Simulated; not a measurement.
**Run report: SnO$_{2}$, single-point calculation**

The run: single-point calculation of SnO$_{2}$ (6 atoms in the cell). Method and program: DFT r2SCAN, scalar-relativistic, plane waves, PAW, no spin polarisation.

The structure derives from a Materials Project entry. It belongs to a series of runs on one base structure; here: atom 3 (O) moved +0.160 A towards its neighbour atom 4 (O) at 2.564 A. Figures and captions count atoms from 1; the log counts them from 0 in places.

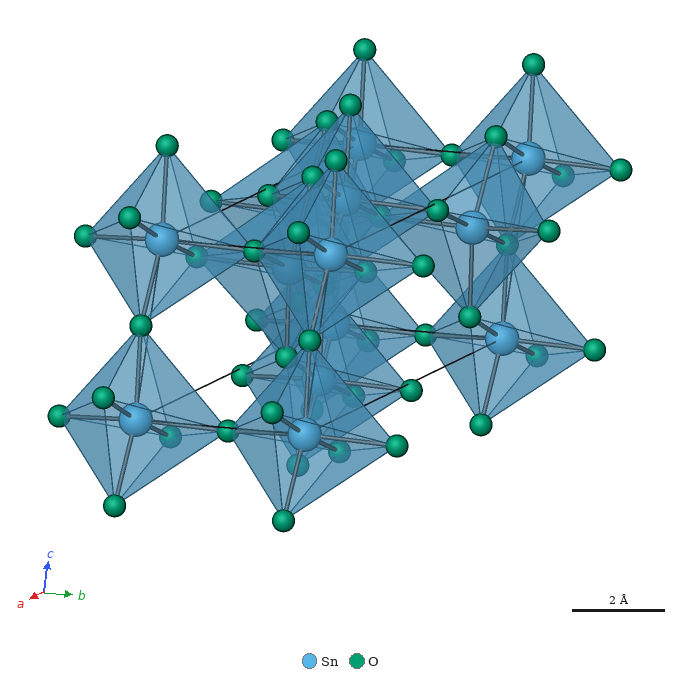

The structure as given in the input (polyhedral view of the cell 2 times as large as that of the calculation, set on its symmetry axes, seen slightly off an axis; polyhedra are completed across the faces of the cell). An atom can appear more than once, as a periodic image.

**Summary**

| quantity | value |
| --- | --- |
| outcome | converged |
| space group (tolerance 0.01 Å) | Cm (8) |
| electrons treated | 52 |
| free energy | −14351.6479 eV |
| Fermi energy | 7.839 eV |
| gap on the k-point mesh | 2.32 eV |
| pressure | 2.77 GPa |
| largest force (length of the vector) | 3.352 eV/Å |
| hardware | 1 thread of Intel Xeon @ 2.70GHz, 189 GiB of memory available, shared host |
| wall time | 2.4 min |
| peak memory | 1.1 GiB |

**Input**
```yaml
crystal:
  lattice:
    - [-1.9995434671, 1.9995434671, 5.1020851544]
    - [1.9995434671, -1.9995434671, 5.1020851544]
    - [1.9995434671, 1.9995434671, -5.1020851544]
  atoms:
    - { symbol: Sn, position: [0.75, 0.25, 0.5] }
    - { symbol: Sn, position: [0.0, 0.0, 0.0] }
    - { symbol: O, position: [0.8061806464, 0.7749779881, -0.0312026582] }
    - { symbol: O, position: [0.953633672, 0.453633672, 0.5] }
    - { symbol: O, position: [0.203633672, 0.203633672, 0.0] }
    - { symbol: O, position: [0.546366328, 0.046366328, 0.5] }
basis:
  ecutwfc: 500
kpoints:
  mp_grid: { grid: [10, 10, 10] }
hamiltonian:
  xc: r2scan
scf:
  occupations: { method: gaussian, width: 0.05 }
output:
  forces: true
  stress: true
  eigenvalues: true
  write_density: true
  write_potential: true
  elf: true
  volumetric_format: npy
```

Launch command:
```bash
dft run input.yaml --threads 1 --pin off --max-ram 2560MiB --backend cpu --events-out ev --progress --plain --runs-dir out
```

**What the program printed**
```
Engine: dft, x86_64-unknown-linux-gnu
Pseudopotentials: kind: paw
Pseudopotential: Sn, paw, valence charge 14, recommended cutoff 500 eV (meta_gga), Sn.paw
Pseudopotential: O, paw, valence charge 6, recommended cutoff 500 eV (meta_gga), O.paw
Functional definition: r2SCAN
  parameter k0 = 0.174
  parameter k1 = 0.065
  parameter a1 = 4.9479
  exchange = r2scan_x(k0 = k0, k1 = k1, a1 = a1)
  correlation = r2scan_c
Crystal: 6 atoms, lattice volume = 81.596 Å³
Basis set: ecut = 500 eV, 2091 PW (Γ), exchange–correlation on 180×180×180 points (64 copies of the dense FFT grid, shifted against one another)
Bands: 32, of which v1, the nominal top of the filled ones, is band 26 counted from 1 (25 counted from 0)
Symmetry: 2 space group operations
Space group: Cm (ITA 8), of the structure as read, at distance tolerance 4.3e-5 Å
k-points: 282 of 1000 (time reversal used)
Non-local potential: Sn, projectors of the file, l = 0: 2, l = 1: 2, l = 2: 2, l = 3: 2
Non-local potential: O, projectors of the file, l = 0: 2, l = 1: 2, l = 2: 1
PAW form: soft (Blöchl's): semilocal exchange-correlation on the pseudo side does not see the compensation charge
PAW frozen core: Sn, regenerated for the run's functional (the file was generated under x = pbe(κ = 0.804, μ = 0.2195149727645171), c = pbe(β = 0.06672455060314922))
PAW frozen core: O, regenerated for the run's functional (the file was generated under x = pbe(κ = 0.804, μ = 0.2195149727645171), c = pbe(β = 0.06672455060314922))
PAW one-centre angular grid: Sn, 590 points (default); XC on 249 of its mesh's 2787 points in the sphere
PAW one-centre angular grid: O, 302 points (default); XC on 160 Gauss nodes
Initial density: superposition of atomic densities (neutral atoms: chi_scale 0, normalization atom), corrected by the library's trained network
Initial wavefunctions: pseudopotential atomic-orbital guess
Functional: x = r2scan, c = r2scan; τ floored in thin density (d = 2e-4 eV/Å³)
SCF iter   1: F=—  HF=-14351.535619 eV  |F-HF|=—  |Δ(HF+E_count)|=         —  Δρ=1.11e-2  dr2=7.62e-2  dr2_τ=2.89e-1  ethr=1.77e-3  ⟨swp⟩=6.1  Hψ=40039  notcnv=0  defer=41
preconditioner: auto → Resta (q_TF=auto, 2.531 Å⁻¹)  ε∞=3.1  [insulator: Δε(μ)=2.391 eV  Ē_g=20.450 eV  σ=0.050 eV  W_gap=1.00  n_scr=24 (ndim 8)  ℏωp=29.6 eV  f_vac=0.143  D(μ)=0.00/eV (n_scr^D=0)  ε∞_Penn≈3.1]
SCF iter   2: F=—  HF=-14351.647954 eV  |F-HF|=—  |Δ(HF+E_count)|=   1.12e-1  Δρ=6.26e-3  dr2=1.64e-2  dr2_τ=1.49e-3  ethr=1.46e-4  ⟨swp⟩=2.2  Hψ=17019  notcnv=0  defer=526
SCF iter   3: F=—  HF=-14351.647877 eV  |F-HF|=—  |Δ(HF+E_count)|=   7.72e-5  Δρ=1.37e-3  dr2=1.25e-3  dr2_τ=1.52e-4  ethr=3.15e-5  ⟨swp⟩=1.0  Hψ=8498  notcnv=0  defer=526
SCF iter   4: F=—  HF=-14351.647870 eV  |F-HF|=—  |Δ(HF+E_count)|=   6.99e-6  Δρ=3.15e-4  dr2=6.61e-5  dr2_τ=6.88e-6  ethr=2.41e-6  ⟨swp⟩=2.2  Hψ=12323  notcnv=0  defer=526
SCF iter   5: F=—  HF=-14351.647882 eV  |F-HF|=—  |Δ(HF+E_count)|=   1.15e-5  Δρ=1.51e-4  dr2=1.88e-5  dr2_τ=1.94e-6  ethr=1.27e-7  ⟨swp⟩=2.0  Hψ=12564  notcnv=0  defer=526
SCF iter   6: F=—  HF=-14351.647880 eV  |F-HF|=—  |Δ(HF+E_count)|=   2.01e-6  Δρ=6.23e-5  dr2=3.25e-6  dr2_τ=2.52e-7  ethr=3.61e-8  ⟨swp⟩=2.0  Hψ=11513  notcnv=0  defer=526
SCF iter   7: F=—  HF=-14351.647879 eV  |F-HF|=—  |Δ(HF+E_count)|=   6.00e-7  Δρ=1.44e-5  dr2=1.39e-7  dr2_τ=1.65e-8  ethr=6.24e-9  ⟨swp⟩=2.1  Hψ=12436  notcnv=0  defer=526
SCF iter   8: F=-14351.647879 eV  HF=-14351.647879 eV  |F-HF|=3.94e-8  |Δ(HF+E_count)|=   1.22e-7  Δρ=8.22e-6  dr2=5.68e-8  dr2_τ=3.76e-9  ethr=1.92e-10  ⟨swp⟩=15.4  Hψ=71443  notcnv=0
SCF 1 converged in 8 iterations: F = -14351.647879 eV  dr2 = 5.68e-8
  greatest PAW one-centre occupation: 0.996 electrons in one spin orbital (limit 2), on the Sn atom at site 1 (counted from 0), in its partial waves of l = 2
```

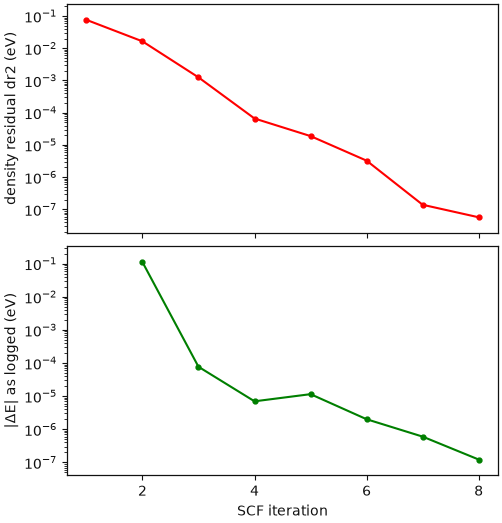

Convergence of the self-consistent field: density residual dr2 and size of the energy change against the SCF iteration. The residual falls at every step.

```
SCF converged after 8 iterations
Free energy (F): -14351.647879 eV
Harris-Foulkes:  -14351.647879 eV  (|F-HF|=3.94e-8)
Internal energy: -14351.647879 eV  (E = F + TS)
E sigma→0 (E₀):  -14351.647879 eV
Fermi energy:    7.839386 eV
--- Per-component energies (eV) ---
  E_band       = -257.146222
  E_kinetic    = 1086.766507
  E_local      = -3592.825804  (includes V_loc(G=0)·N_el)
  E_nonlocal   = 131.824087
  E_hartree    = 1809.002274
  E_xc         = -1035.703051
  E_vxc        = -622.901498  (∫ρ·V_xc dr)
  E_paw        = -8986.407093  (= ΣΔE_a)
  E_vpaw       = -917.629203  (= ΣTr[D̂ρ^β])
  E_aug_tail   = 0.003952  (compensation charges beyond the density's cutoff)
  E_vtau       = 39.606839  (kinetic-family band-sum trace: ∫τ·v_τ [+ j·A + Jᵃ·Aᵃ] dr)
  E_ewald      = -3765.651627
  E_core_change = 1.342876  (= ΣΔE_core)
  E_smearing   = -0.000000  (= −TS)
  E_closure    = -0.000000  (closes the sum)
  Σ components = -14351.647879   (vs F -14351.647879, Δ=0.00e0)
--- Forces (eV/Å), atoms counted from 1 ---
  atom   1  Sn    -1.63239894     0.00000000     0.08875378
  atom   2  Sn     0.03726842     0.00000000     0.89394975
  atom   3  O      2.90472509     0.00000000    -1.67319060
  atom   4  O     -1.01450883     0.00000000     0.34251816
  atom   5  O     -0.25224970     0.00000000     0.08160144
  atom   6  O     -0.04285643     0.00000000     0.26635453
  max |Σ_I F_I| component: 2.04e-5 eV/Å
--- Stress (GPa, compression-positive) ---
        2.788268       0.000000      -0.356201
        0.000000       0.480190       0.000000
       -0.356202       0.000000       5.045920
  P = ⅓ Tr σ = 2.7715 GPa (27.715 kbar)
--- Band table (eV; the first three rows and the last of 282) ---
  k-point 0: bands = ["-14.5150", "-14.4312", "-14.1957", "-13.6675", "-13.4930", "-13.4626", "-13.3740", "-13.2286", "-13.2231", "-13.1667", "-12.6298", "-10.0145", "-9.1341", "-8.9638", "1.5351", "1.8912", "1.9752", "2.5926", "3.1894", "3.4627", "5.0051", "5.5459", "5.8750", "6.0209", "6.1846", "6.2894", "8.9977", "13.2025", "16.5836", "17.0428", "17.6845", "19.0731"]
  k-point 1: bands = ["-14.4919", "-14.3874", "-14.1475", "-13.7045", "-13.4879", "-13.4574", "-13.3776", "-13.2400", "-13.2296", "-13.1699", "-12.4949", "-10.0993", "-9.2273", "-9.0675", "0.6330", "2.1504", "2.2595", "2.7633", "3.0380", "3.9139", "5.1797", "5.4081", "5.6534", "5.9825", "6.0800", "6.3009", "9.6256", "13.2629", "16.7663", "17.1058", "17.6272", "18.5656"]
  k-point 2: bands = ["-14.4334", "-14.2598", "-14.0095", "-13.7872", "-13.4913", "-13.4351", "-13.3860", "-13.2519", "-13.2414", "-13.1788", "-12.1464", "-10.3276", "-9.6067", "-9.2286", "-0.2688", "1.8418", "2.0973", "2.8330", "4.0201", "4.7735", "4.8423", "5.1449", "5.6813", "5.7667", "6.0887", "6.4109", "10.9108", "13.4874", "16.9451", "17.1718", "17.3560", "17.6265"]
  k-point 281: bands = ["-14.7280", "-14.5497", "-13.7506", "-13.6568", "-13.4962", "-13.4937", "-13.3730", "-13.1936", "-13.1904", "-13.1679", "-11.9193", "-11.7142", "-8.6722", "-8.5996", "1.4776", "1.5114", "2.7940", "3.2197", "3.8218", "3.9458", "3.9658", "4.3492", "5.5069", "5.5191", "6.3061", "6.3668", "11.5502", "12.0147", "14.7602", "15.0722", "19.1965", "19.7467"]
```

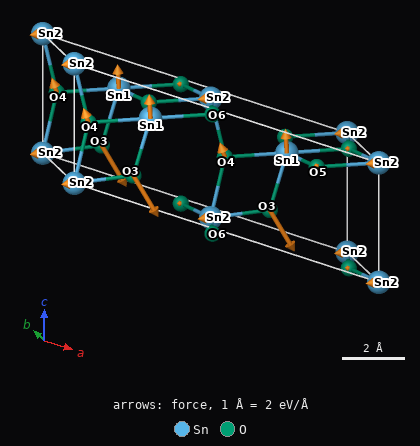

Forces on the atoms as orange arrows (ball-and-stick view of the cell 2 times as large as that of the calculation, set on its symmetry axes, seen slightly off an axis; atoms are numbered from 1 in the order of the input). The largest act on O3 (3.35 eV/Å); Sn1 (1.63 eV/Å); O4 (1.07 eV/Å). The geometry is not a stationary point of this energy.

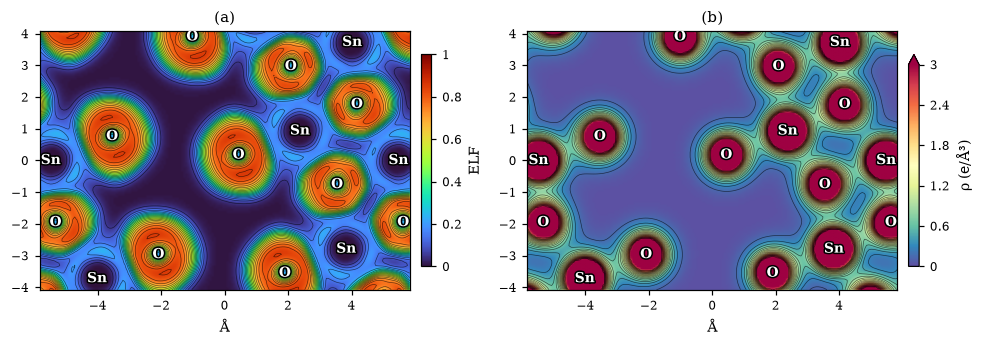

(a) electron localisation function; (b) valence charge density (pseudo) on the (010) plane of the conventional cell. The section cuts through Sn and O sites. Sn–O (1.96 Å): ρ is about 0.8 e/Å³ halfway; the ELF is about 0.25 at the midpoint. Sn–O (2.08 Å): ρ is about 0.65 e/Å³ halfway; the ELF is about 0.25 at the midpoint. Sn–O (2.20 Å): ρ is about 0.49 e/Å³ halfway; the ELF is about 0.20 at the midpoint. Away from the nuclei the density in this plane falls to 0.01 e/Å³ at its lowest. Core electrons are frozen (PAW), so the fields are smoothed inside the atomic spheres.

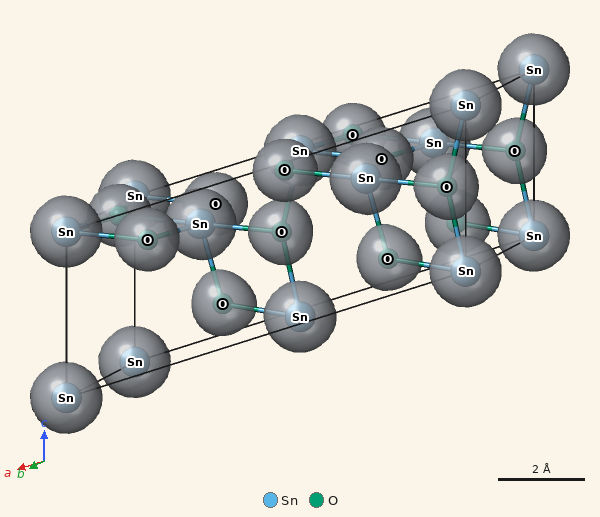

Isosurface of the valence charge density (pseudo) at 1 e/Å³ (grey), seen at an oblique angle. Sticks mark near contacts. The outline is the cell set on symmetry axes. At this value the density breaks into separate islands; it holds about 70 % of the electrons treated as valence (semicore included). It is pinched off along the Sn–O (1.96 Å), Sn–O (2.05 Å) and Sn–O (2.20 Å) contacts. On the grid the lowest density along these lines, outside the cores, is 0.8 e/Å³ (Sn–O, 1.96 Å), 0.66 e/Å³ (Sn–O, 2.05 Å) and 0.49 e/Å³ (Sn–O, 2.20 Å).
